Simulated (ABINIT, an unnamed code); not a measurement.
# TlCl (Pm-3m): zone-centre phonons, part 2 of 2

Aim: the zone-centre modes of TlCl (Pm-3m).

ABINIT 10.8.3; DFT LDA, scalar-relativistic, plane waves, PseudoDojo norm-conserving pseudopotentials.

So far. Step 5 (Zone-centre response): The acoustic modes at Γ come out as far as 0.4 cm⁻¹ from zero, where they should vanish, a small numerical error; the Born charges miss their sum rule by 0.0026 e, which is good. The relaxed cell has a = 3.693 Å (conventional setting).

The database entry behind the starting cell differs from later determinations by our own check (0.1 to 0.3 % short, probably kX units), so it need not match the best structure at ambient conditions.

## 6. Modes with the sum rule

anaddb reads the merged derivatives, imposes the acoustic sum rule and charge neutrality, and adds the LO-TO term along chosen directions.

File anaddb.abi:

```
ddb_filepath "gamma_DDB"
output_file "anaddb.abo"
outdata_prefix "anaddb"
asr 1
chneut 1
enunit 2
eivec 1
nph1l 1
qph1l 0.0 0.0 0.0 1.0
dieflag 1
nph2l 3
qph2l 
    1.0 0.0 0.0 0.0
    0.0 0.0 1.0 0.0
    1.0 1.0 1.0 0.0
```

File mrgddb.in:

```
gamma_DDB
merged
2
dfpt_gammao_DS2_DDB
gso_DDB
```

The run is started by

```
$ mrgddb < mrgddb.in > mrgddb.log
$ OMP_NUM_THREADS=1 anaddb anaddb.abi > anaddb.log
```

anaddb.abo, the main output file:

```text
[banners, grids, parts of the stress and lines that vanish by symmetry left out]
-outvars_anaddb: echo values of input variables ----------------------

 Flags :
[...]
Dielectric Tensor and Effective Charges
[...]
Effective charge tensors after
[...]
Phonon wavevector (reduced coordinates) :  0.00000  0.00000  0.00000
 Phonon energies in Hartree :
[...]
Phonon energies in meV     :
-  0.000000E+00  0.000000E+00  0.000000E+00  8.122749E+00  8.122749E+00
-  8.122749E+00
 Phonon frequencies in cm-1    :
-  0.000000E+00  0.000000E+00  0.000000E+00  6.551439E+01  6.551439E+01
-  6.551439E+01
 Phonon frequencies in Thz     :
-  0.000000E+00  0.000000E+00  0.000000E+00  1.964072E+00  1.964072E+00
-  1.964072E+00
 Phonon energies in Kelvin  :
-  0.000000E+00  0.000000E+00  0.000000E+00  9.426059E+01  9.426059E+01
-  9.426059E+01
[...]
-  1  0.00000000E+00  0.00000000E+00  1.51238614E-03
-     0.00000000E+00  0.00000000E+00  0.00000000E+00
-  2  0.00000000E+00  0.00000000E+00  1.51238789E-03
-     0.00000000E+00  0.00000000E+00  0.00000000E+00
[...]
-  1  0.00000000E+00  1.51238614E-03  0.00000000E+00
-     0.00000000E+00  0.00000000E+00  0.00000000E+00
-  2  0.00000000E+00  1.51238789E-03  0.00000000E+00
-     0.00000000E+00  0.00000000E+00  0.00000000E+00
[...]
-  1  1.51238614E-03  0.00000000E+00  0.00000000E+00
-     0.00000000E+00  0.00000000E+00  0.00000000E+00
-  2  1.51238789E-03  0.00000000E+00  0.00000000E+00
-     0.00000000E+00  0.00000000E+00  0.00000000E+00
[...]
-  1  0.00000000E+00  0.00000000E+00 -6.29890627E-04
-     0.00000000E+00  0.00000000E+00  0.00000000E+00
-  2  0.00000000E+00  0.00000000E+00  3.63128833E-03
-     0.00000000E+00  0.00000000E+00  0.00000000E+00
[...]
-  1  0.00000000E+00 -6.29890627E-04  0.00000000E+00
-     0.00000000E+00  0.00000000E+00  0.00000000E+00
-  2  0.00000000E+00  3.63128833E-03  0.00000000E+00
-     0.00000000E+00  0.00000000E+00  0.00000000E+00
[...]
-  1  6.29890627E-04  0.00000000E+00  0.00000000E+00
-     0.00000000E+00  0.00000000E+00  0.00000000E+00
-  2 -3.63128833E-03  0.00000000E+00  0.00000000E+00
-     0.00000000E+00  0.00000000E+00  0.00000000E+00
[...]
-     1          0.000000    -0.000000    -0.000002     0.000002
-     2         -0.000000    -0.000002     0.000000     0.000002
-     3         -0.000002     0.000000    -0.000000     0.000002
-     4         -0.000000     0.000003    -2.502913     2.502913
-     5          0.000000    -2.502913    -0.000003     2.502913
-     6          2.502913     0.000000     0.000000     2.502913
[...]
-   1     Real    0.0000E+00  0.0000E+00  0.0000E+00  0.0000E+00  0.0000E+00  0.0000E+00  0.0000E+00
[...]
-   2     Real    0.0000E+00  0.0000E+00  0.0000E+00  0.0000E+00  0.0000E+00  0.0000E+00  0.0000E+00
[...]
-   3     Real    0.0000E+00  0.0000E+00  0.0000E+00  0.0000E+00  0.0000E+00  0.0000E+00  0.0000E+00
[...]
-   4     Real    0.0000E+00  0.0000E+00  8.5092E-05  0.0000E+00  0.0000E+00 -1.0421E-10  8.5092E-05
[...]
-   5     Real    0.0000E+00  8.5092E-05  0.0000E+00 -1.5336E-11  0.0000E+00  1.0421E-10  8.5092E-05
[...]
-   6     Real    8.5092E-05  0.0000E+00  0.0000E+00  1.5336E-11  0.0000E+00  0.0000E+00  8.5092E-05
[...]
Phonon at Gamma, with non-analyticity in the
[...]
Phonon energies in Hartree :
[...]
Phonon energies in meV     :
-  0.000000E+00  0.000000E+00  0.000000E+00  8.122749E+00  8.122749E+00
-  2.090215E+01
 Phonon frequencies in cm-1    :
-  0.000000E+00  0.000000E+00  0.000000E+00  6.551439E+01  6.551439E+01
-  1.685872E+02
 Phonon frequencies in Thz     :
-  0.000000E+00  0.000000E+00  0.000000E+00  1.964072E+00  1.964072E+00
-  5.054116E+00
 Phonon energies in Kelvin  :
-  0.000000E+00  0.000000E+00  0.000000E+00  9.426059E+01  9.426059E+01
-  2.425593E+02
[...]
-  1  0.00000000E+00  0.00000000E+00  1.51238614E-03
-     0.00000000E+00  0.00000000E+00  0.00000000E+00
-  2  0.00000000E+00  0.00000000E+00  1.51238789E-03
-     0.00000000E+00  0.00000000E+00  0.00000000E+00
[...]
Phonon at Gamma, with non-analyticity in the
[...]
Phonon energies in Hartree :
[...]
Phonon energies in meV     :
-  0.000000E+00  0.000000E+00  0.000000E+00  8.122749E+00  8.122749E+00
-  2.090215E+01
 Phonon frequencies in cm-1    :
-  0.000000E+00  0.000000E+00  0.000000E+00  6.551439E+01  6.551439E+01
-  1.685872E+02
 Phonon frequencies in Thz     :
-  0.000000E+00  0.000000E+00  0.000000E+00  1.964072E+00  1.964072E+00
-  5.054116E+00
 Phonon energies in Kelvin  :
-  0.000000E+00  0.000000E+00  0.000000E+00  9.426059E+01  9.426059E+01
-  2.425593E+02
[...]
Phonon at Gamma, with non-analyticity in the
[...]
Phonon energies in Hartree :
[...]
Phonon energies in meV     :
-  0.000000E+00  0.000000E+00  0.000000E+00  8.122749E+00  8.122749E+00
-  2.090215E+01
 Phonon frequencies in cm-1    :
-  0.000000E+00  0.000000E+00  0.000000E+00  6.551439E+01  6.551439E+01
-  1.685872E+02
 Phonon frequencies in Thz     :
-  0.000000E+00  0.000000E+00  0.000000E+00  1.964072E+00  1.964072E+00
-  5.054116E+00
 Phonon energies in Kelvin  :
-  0.000000E+00  0.000000E+00  0.000000E+00  9.426059E+01  9.426059E+01
-  2.425593E+02
[...]
-  1  1.17861920E-06 -1.51238168E-03 -3.51104335E-06
-     0.00000000E+00  0.00000000E+00  0.00000000E+00
-  2  1.17911742E-06 -1.51238293E-03 -3.51055056E-06
-     0.00000000E+00  0.00000000E+00  0.00000000E+00
[...]
-  1  1.51238550E-03  1.17672112E-06  8.82241097E-07
-     0.00000000E+00  0.00000000E+00  0.00000000E+00
-  2  1.51238675E-03  1.17622571E-06  8.81745350E-07
-     0.00000000E+00  0.00000000E+00  0.00000000E+00
[...]
-  1  6.66983709E-05  4.08289351E-04 -4.74987722E-04
-     0.00000000E+00  0.00000000E+00  0.00000000E+00
-  2 -3.84512811E-04 -2.35376793E-03  2.73828074E-03
-     0.00000000E+00  0.00000000E+00  0.00000000E+00
[...]
-  1  5.09960256E-04 -3.12742611E-04 -1.97217644E-04
-     0.00000000E+00  0.00000000E+00  0.00000000E+00
-  2 -2.93989567E-03  1.80294570E-03  1.13694997E-03
-     0.00000000E+00  0.00000000E+00  0.00000000E+00
[...]
Direction                     Dielectric constant
[...]
0.00000   0.00000   1.00000     41.59442549
   1.00000   1.00000   1.00000     41.59442549
-
```

Read from the output:

| Quantity | Value |
| --- | --- |
| highest optical zone-centre mode (no LO-TO term) | 65.51 cm⁻¹ |
| lowest optical zone-centre mode | 65.51 cm⁻¹ |
| mean static dielectric constant | 41.59 |
| highest mode moved by the LO-TO term | 168.6 cm⁻¹ |

No LO-TO term; unit eigenvectors of the mass-weighted matrix, from anaddb's displacements. Modes at Γ, with each element's share of the kinetic energy:

```
mode  frequency (cm⁻¹)  symmetry  Tl %  Cl %
   1               0.0  acoustic    85    15
   2               0.0  acoustic    85    15
   3               0.0  acoustic    85    15
   4              65.5       T1u    15    85
   5              65.5       T1u    15    85
   6              65.5       T1u    15    85
```

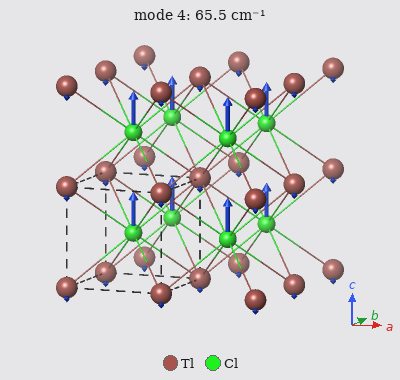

Displacement patterns of mode 4 at Γ; arrows are exaggerated. 2×2×2 cells are drawn. Some periodic images of atoms are drawn too.

Trace of the oscillator strength, degenerate modes summed. Lines of the infrared spectrum (strongest = 100):

```csv
position (cm⁻¹),lines merged,"IR intensity, relative"
66,3,100
```

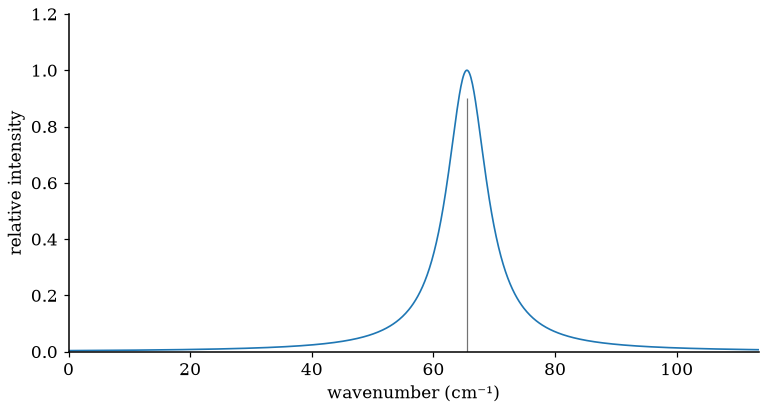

The infrared spectrum, broadened with Lorentzians of width 8 cm⁻¹; bars mark the lines.

Static dielectric tensor (ions relaxed, fixed cell):

```
41.59  0.00  0.00
 0.00 41.59  0.00
 0.00  0.00 41.59
```

The rule moves no optical mode by more than 0.1 cm⁻¹.

## 7. Cross-check with the unnamed code

The same cell goes through another code at the same cutoff. The files are of one family, but the unnamed code's library holds files of its own making for some heavy elements, so those for Tl may differ. Its k mesh is centred on Γ.

This step: DFT LDA, scalar-relativistic, plane waves, norm-conserving pseudopotentials of its library (PseudoDojo's, some remade) (unnamed code).

File input.yaml:

```yaml
crystal:
  lattice:
    - [3.6927844733, 0.0, 0.0]
    - [0.0, 3.6927844733, 0.0]
    - [0.0, 0.0, 3.6927844733]
  atoms:
    - { symbol: Tl, position: [0.0, 0.0, 0.0] }
    - { symbol: Cl, position: [0.5, 0.5, 0.5] }
kpoints:
  mp_grid: { grid: [8, 8, 8] }
hamiltonian:
  xc: lda
  pseudopotentials: { kind: nc, accuracy: standard }
scf:
  occupations: { method: fixed }
output:
  eigenvalues: true
basis:
  ecutwfc: 734.707
phonons:
  method: dfpt
  dielectric: true
  rigid_motions: translations
```

The run is started by

```
$ dft run input.yaml --threads 2 --pin off --max-ram 4096MiB --backend cpu --events-out ev --progress --plain --runs-dir out
```

What it wrote:

```text
Warning: basis.ecutwfc = 734.707 eV is below the records' recommended 843.552974 eV, and the density's cutoff is lower with it unless basis.ecutrho_ratio is high enough to keep the records' density cutoff: compare with a run at a higher cutoff
Engine: dft, aarch64-unknown-linux-gnu
Pseudopotentials: kind: nc
Pseudopotential: Tl, nc, valence charge 13, recommended cutoff 843.552974 eV (normal), Tl.nc.paw (PseudoDojo's, or run here from an input of PseudoDojo's; its table is named by hamiltonian.pseudopotentials.accuracy)
Pseudopotential: Cl, nc, valence charge 7, recommended cutoff 761.918815 eV (normal), Cl.nc.paw (PseudoDojo's, or run here from an input of PseudoDojo's; its table is named by hamiltonian.pseudopotentials.accuracy)
Functional definition: SPW92
  exchange = slater_x
  correlation = pw_c
Crystal: 2 atoms, lattice volume = 50.357 Å³
Basis set: ecut = 734.707 eV, 2301 PW (Γ), exchange–correlation on 72×72×72 points (8 copies of the dense FFT grid, shifted against one another)
Bands: 14, of which v1, the nominal top of the filled ones, is band 10 counted from 1 (9 counted from 0)
Symmetry: 48 space group operations
k-points: 75 of 512 (irreducible under 8 space group operations, time reversal used)
Non-local potential: Tl, projectors of the file, l = 0: 2, l = 1: 2, l = 2: 2
Non-local potential: Cl, projectors of the file, l = 0: 2, l = 1: 2, l = 2: 2
Initial density: superposition of atomic densities (chi_scale 0.1, normalization cell, long waves kept (reshape's long-wave potential 0.00 eV rms))
Initial wavefunctions: pseudopotential atomic-orbital guess
Functional: x = slater, c = lda
SCF iter   1: F=—  HF=-2099.855540 eV  |F-HF|=—  |Δ(HF+E_count)|=         —  Δρ=4.82e-2  dr2=2.07e0  ethr=3.10e-3  ⟨swp⟩=4.8  Hψ=5455  notcnv=0  defer=138
preconditioner: auto → none  [insulator: Δε(μ)=0.935 eV  Ē_g=14.154 eV  n_scr=6 (ndim 8)  ℏωp=23.4 eV  f_vac=0.000  ε∞_Penn≈3.7]
SCF iter   2: F=—  HF=-2099.205953 eV  |F-HF|=—  |Δ(HF+E_count)|=   6.50e-1  Δρ=1.79e-2  dr2=2.56e-1  ethr=3.10e-3  ⟨swp⟩=3.0  Hψ=2797  notcnv=0  defer=124
SCF iter   3: F=—  HF=-2099.121261 eV  |F-HF|=—  |Δ(HF+E_count)|=   8.47e-2  Δρ=3.85e-3  dr2=5.33e-3  ethr=1.28e-3  ⟨swp⟩=2.5  Hψ=2034  notcnv=0  defer=141
SCF iter   4: F=—  HF=-2099.119838 eV  |F-HF|=—  |Δ(HF+E_count)|=   1.42e-3  Δρ=1.02e-3  dr2=3.29e-4  ethr=2.67e-5  ⟨swp⟩=2.8  Hψ=1952  notcnv=0  defer=142
SCF iter   5: F=—  HF=-2099.119782 eV  |F-HF|=—  |Δ(HF+E_count)|=   5.64e-5  Δρ=9.70e-5  dr2=3.57e-6  ethr=1.65e-6  ⟨swp⟩=2.7  Hψ=1642  notcnv=0  defer=140
SCF iter   6: F=—  HF=-2099.119781 eV  |F-HF|=—  |Δ(HF+E_count)|=   3.90e-7  Δρ=1.57e-5  dr2=1.31e-7  ethr=1.79e-8  ⟨swp⟩=2.1  Hψ=1694  notcnv=0  defer=107
SCF iter   7: F=—  HF=-2099.119783 eV  |F-HF|=—  |Δ(HF+E_count)|=   1.90e-6  Δρ=8.39e-6  dr2=5.59e-8  ethr=6.55e-10  ⟨swp⟩=2.0  Hψ=1799  notcnv=0  defer=43
SCF iter   8: F=—  HF=-2099.119783 eV  |F-HF|=—  |Δ(HF+E_count)|=   1.67e-8  Δρ=3.04e-6  dr2=8.12e-9  ethr=2.80e-10  ⟨swp⟩=2.1  Hψ=1596  notcnv=0  defer=43
SCF iter   9: F=—  HF=-2099.119783 eV  |F-HF|=—  |Δ(HF+E_count)|=   2.75e-9  Δρ=5.59e-7  dr2=3.14e-10  ethr=4.06e-11  ⟨swp⟩=2.4  Hψ=1442  notcnv=0  defer=42
SCF iter  10: F=-2099.119783 eV  HF=-2099.119783 eV  |F-HF|=1.82e-12  |Δ(HF+E_count)|=  1.00e-10  Δρ=6.03e-8  dr2=2.62e-12  ethr=1.00e-12  ⟨swp⟩=11.1  Hψ=8462  notcnv=0
SCF 1 converged in 10 iterations: F = -2099.119783 eV  dr2 = 2.62e-12
DFPT response loops at Γ: preconditioner auto → none (the input reference at scf.mixing.eps_inf says where Resta's filter doesn't serve); β = 0.50; Broyden in place of MSR1
── the response to a field inside a basis, on 10×10×10 k-points: an SCF that follows is theirs, and a resumed run solves both again ──
Bands: 11, of which v1, the nominal top of the filled ones, is band 10 counted from 1 (9 counted from 0)
k-points: 35
Initial density: handed on by an earlier stage of this run
Initial wavefunctions: pseudopotential atomic-orbital guess (no wavefunctions were taken with the density)
Eigensolver: Dense (35 Hₖ)
SCF iter   1: F=—  HF=-2099.119190 eV  |F-HF|=—  |Δ(HF+E_count)|=         —  Δρ=1.30e-4  dr2=1.16e-6  ethr=1.00e-1
preconditioner: auto → none  [insulator: Δε(μ)=1.868 eV  Ē_g=11.140 eV  n_scr=6 (ndim 8)  ℏωp=23.4 eV  f_vac=0.000  ε∞_Penn≈5.4]
SCF iter   2: F=—  HF=-2099.119190 eV  |F-HF|=—  |Δ(HF+E_count)|=   4.34e-7  Δρ=6.46e-5  dr2=2.12e-7  ethr=5.80e-9
SCF iter   3: F=-2099.119190 eV  HF=-2099.119190 eV  |F-HF|=1.28e-8  |Δ(HF+E_count)|=   2.03e-7  Δρ=1.36e-5  dr2=3.26e-8  ethr=1.06e-9
SCF 1 converged in 3 iterations: F = -2099.119190 eV  dr2 = 3.26e-8
DFPT response loops at Γ: mixed as the last ones told, above
WARN: field response: ε∞ stands inside a basis, on 10×10×10 points; the force constants stand on the 8×8×8 k-mesh, whose period is 10.30 times the interband length at k = (0.0000, 0.0000, -0.5000), direct gap 1.572 eV, under 14: take them and everything formed from them as unconverged, and compare with a denser kpoints.mp_grid
SCF converged after 10 iterations
Free energy (F): -2099.119783 eV
Harris-Foulkes:  -2099.119783 eV  (|F-HF|=1.82e-12)
Internal energy: -2099.119783 eV  (E = F + TS)
E sigma→0 (E₀):  -2099.119783 eV
Fermi energy:    6.760416 eV
--- Per-component energies (eV) ---
  E_band       = -14.873392
  E_kinetic    = 1004.924400
  E_local      = -1098.228693  (includes V_loc(G=0)·N_el)
  E_nonlocal   = -224.609825
  E_hartree    = 346.235887
  E_xc         = -636.928487
  E_vxc        = -389.431033  (∫ρ·V_xc dr)
  E_ewald      = -1490.513066
  E_smearing   = -0.000000  (= −TS)
  E_closure    = 0.000000  (closes the sum)
  Σ components = -2099.119783   (vs F -2099.119783, Δ=0.00e0)
--- Band table (eV; the first three rows and the last of 75) ---
  k-point 0: bands = [... 6 lower, 1.7538, 4.6866, 4.6866, 4.6866, 14.0435, 14.0435, 14.8334, 14.8334]
  k-point 1: bands = [... 6 lower, 1.5221, 4.7652, 4.7652, 4.8786, 12.9319, 14.1286, 14.5631, 14.5631]
  k-point 2: bands = [... 6 lower, 1.0274, 4.9630, 4.9630, 5.3880, 11.0713, 13.9357, 13.9357, 14.3667]
  k-point 74: bands = [... 6 lower, 4.1679, 4.1679, 4.1679, 4.5515, 8.6114, 8.6114, 8.6114, 19.9979]
--- Phonons (Γ-DFPT): 2 representative perturbations + reference, on 75 of 512 k-points (Σ response iterations 6) ---
  k mesh reduced under 8 symmetry operations, with k and −k counted as one. Each operation leaves every solved perturbation unchanged. A smaller set is not considered because the run solves the response to a homogeneous field
  ASR residual: 7.188e-5 → 0.000e0 eV/Å²; symmetrization residual: 3.365e-6 eV/Å²
  ASR residual per site (eV/Å²): 7.19e-5 1.65e-5
  Γ frequencies (cm⁻¹): 0.00 0.00 0.00 65.38 65.38 65.38
  ε∞ (high-frequency dielectric tensor):
        6.317039     0.000000     0.000000
        0.000000     6.317039     0.000000
        0.000000     0.000000     6.317039
  ε⁰ (static dielectric tensor: ions relaxed, cell fixed):
       41.647551     0.000000    -0.000000
        0.000000    41.647551    -0.000000
       -0.000000    -0.000000    41.647551
  ε⁰ − ε∞ (ionic part):
       35.330512     0.000000    -0.000000
        0.000000    35.330512    -0.000000
       -0.000000    -0.000000    35.330512
  softest optical mode at Γ: 65.38 cm⁻¹; the repairs (sum rule, projections) moved no ω² at Γ by more than (0.53 cm⁻¹)²
  Born effective charges Z* (e; rows j = field, columns β = displacement):
    site 0:
         2.16074    0.00000    0.00000
        -0.00000    2.16074    0.00000
         0.00000   -0.00000    2.16074
    site 1:
        -2.16074   -0.00000    0.00000
         0.00000   -2.16074   -0.00000
         0.00000    0.00000   -2.16074
  Z* charge neutrality: 8.730e-4 e pre-enforcement
  solved inside a basis spanned on kpoints, on 10×10×10 k-points transformed towards the longest dipole: ε∞ is read to err by 1.9e-2, Z* by 1.4e-2 e (field_mesh: kpoints solves on kpoints); Z* is corrected for what the basis lacks
  optical modes at Γ without the LO–TO term, one row a degenerate level:
      ω (cm⁻¹)  modes    IR ((D/Å)²/amu)
         65.38      3            10.6964
  optical modes at Γ + LO–TO along q̂ = [1.0000, 0.0000, 0.0000]:
      ω (cm⁻¹)  modes    IR ((D/Å)²/amu)
         65.38      2             7.1309
        167.87      1             3.5655
  optical modes at Γ + LO–TO along q̂ = [0.0000, 1.0000, 0.0000]:
      ω (cm⁻¹)  modes    IR ((D/Å)²/amu)
         65.38      2             7.1309
        167.87      1             3.5655
  optical modes at Γ + LO–TO along q̂ = [0.0000, 0.0000, 1.0000]:
      ω (cm⁻¹)  modes    IR ((D/Å)²/amu)
         65.38      2             7.1309
        167.87      1             3.5655
```

Wall time 59 s (2 threads); peak memory 0.62 GiB.

This step gave:

- sum-rule residual before enforcement: 7.19e-5 eV/Å²
- miss of the charge sum rule: 8.73e-4 e
- estimated error of the dielectric tensor: 0.01937
- estimated error of the Born charges: 0.01405 e
- highest optical zone-centre mode (no LO-TO term): 65.38 cm⁻¹
- lowest optical zone-centre mode: 65.38 cm⁻¹
- mean high-frequency dielectric constant: 6.317
- largest Born charge in size (third of the trace): 2.161 e
- mean static dielectric constant: 41.65
- highest mode moved by the LO-TO term: 167.9 cm⁻¹

Transverse modes. Infrared lines, with heights relative to the strongest:

| position (cm⁻¹) | label | IR intensity ((D/Å)²/amu), degenerate modes summed, relative |
| --- | --- | --- |
| 65 | T1u | 100 |

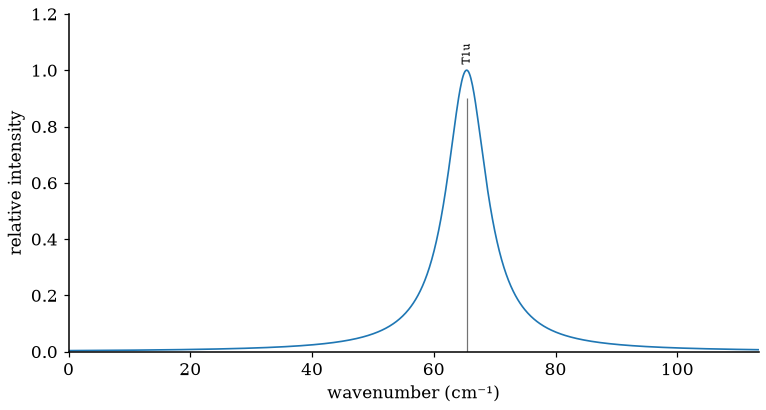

The infrared spectrum, broadened with Lorentzians of width 8 cm⁻¹; bars mark the lines.

The log warns that the force constants on this k mesh are to be taken as unconverged.

## 8. Side by side: ABINIT PseudoDojo and the unnamed code, library NC

Worked out from the results:

```
root-mean-square difference : 0.13 cm⁻¹
largest difference          : 0.13 cm⁻¹
```

Frequencies side by side, by row:

| q (reciprocal lattice) | mode | ABINIT PseudoDojo (cm⁻¹) | unnamed code, library NC (cm⁻¹) |
| --- | --- | --- | --- |
| 0 0 0 | 1 | 0 | 0 |
| 0 0 0 | 2 | 0 | 0 |
| 0 0 0 | 3 | 0 | 0 |
| 0 0 0 | 4 | 65.51 | 65.38 |
| 0 0 0 | 5 | 65.51 | 65.38 |
| 0 0 0 | 6 | 65.51 | 65.38 |

The two runs side by side. Further quantities:

```
                                                                               quantity  ABINIT PseudoDojo  unnamed, library NC
                                                                                mean ε∞              6.281               6.317
largest Born charge in size (e; the first before, the second after the charge sum rule)              2.166               2.161
                                                       summed IR intensity ((D/Å)²/amu)              10.74                10.7
```

At the zone centre the largest difference (acoustic modes at Γ apart) is 0.2 % of the highest mode.

## 9. Outcome

- space group after relaxation: Pm-3m
- volume per atom: 25.2 Å³
- highest optical zone-centre mode (no LO-TO term): 65.5 cm⁻¹
- highest mode moved by the LO-TO term: 168.6 cm⁻¹
- mean high-frequency dielectric constant: 6.28
- largest Born charge in size (third of the trace): 2.17 e
- mean static dielectric constant: 41.6
- imaginary optical modes at the zone centre (no q mesh in this session): none
- largest difference from the unnamed code, library NC: 0.13 cm⁻¹

What this shows: At the LDA level the optical modes of TlCl (Pm-3m) at the zone centre (no LO-TO term) lie at 66 cm⁻¹. Along the directions run, the highest mode that the macroscopic field moves lies at 169 cm⁻¹. Lattice motion raises the mean dielectric constant from 6.281 to 41.59. The Born charge of Tl is 2.166 e against a formal charge of +1: displacements drive charge along the bonds, a mark of mixed ionic and covalent bonding and of large LO-TO splittings. The Lyddane-Sachs-Teller relation holds: (ωLO/ωTO)² is 6.62 and ε₀/ε∞ is 6.62. ABINIT PseudoDojo and the unnamed code, library NC agree to 0.13 cm⁻¹ (0.2 % of the highest mode compared) on all solved modes but the acoustic ones at Γ, without the LO-TO term. These are harmonic frequencies at zero temperature: anharmonic shifts and linewidths and thermal expansion are left out. Spin-orbit coupling is left out, which can matter for the heavy elements here. The unnamed code warns that the cutoff lies 13 % under the one recommended for these files; agreement at one cutoff is not convergence. The unnamed code's log warns that force constants on this k mesh are to be taken as unconverged.

[Host names and launcher messages were left out of these logs when they were recorded.]

[Logs are printed without paths, hosts, clocks, repeated set-up lines and the standing remarks that a program may print on its own settings, such as how far it seeks lower states.]

[Hosts, paths, dates, database ids (printed as entryN), source tags and the programs' standing remarks are cut or masked in the printed files.]
